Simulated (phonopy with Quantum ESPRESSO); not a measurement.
# Vibrational modes of CO₂

CO₂ in the orthorhombic space group Cmce, a = 5.134 Å, b = 4.630 Å and c = 6.196 Å. Drawn are three of the zone-centre modes. The arrows give direction and relative size of each atom's displacement. Modes computed with LDA in Quantum ESPRESSO and phonopy by finite displacements in a 1 × 1 × 1 supercell.

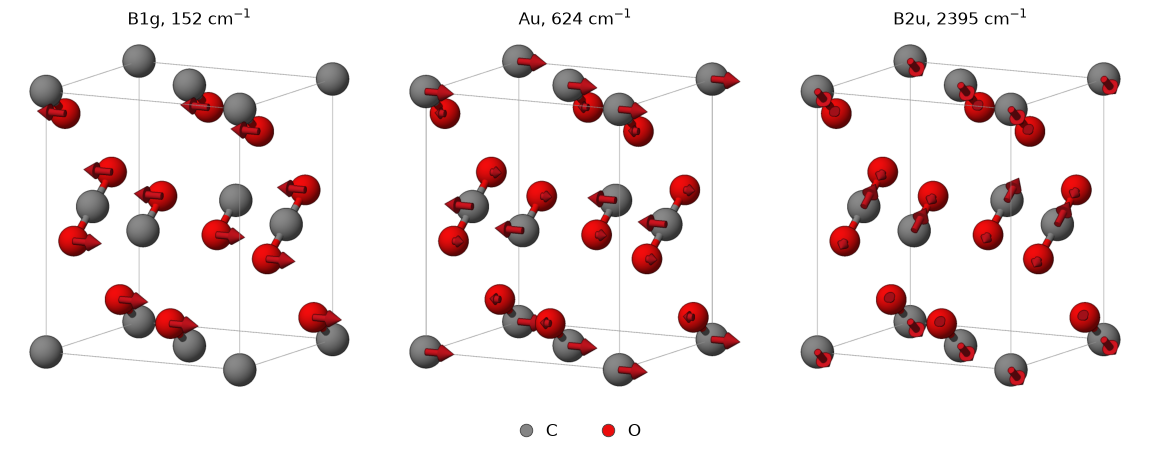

The B1g mode at 152 cm⁻¹: the C atoms stay at rest and the O atoms move. The Au mode at 624 cm⁻¹: C has 73 % of the kinetic energy. The B2u mode at 2395 cm⁻¹: C has 73 % of the kinetic energy.

The run says nothing on whether this crystal structure is the stable one.

Cost of the run (Quantum ESPRESSO, forces on displaced supercells, LDA, CO2, 6 atoms, k-mesh 6×6×4, supercell 1×1×1): 3.9 min of wall time on 4 threads of Intel Xeon at 2.70GHz, shared host.

[This study's Quantum ESPRESSO runs used version 7.5.]
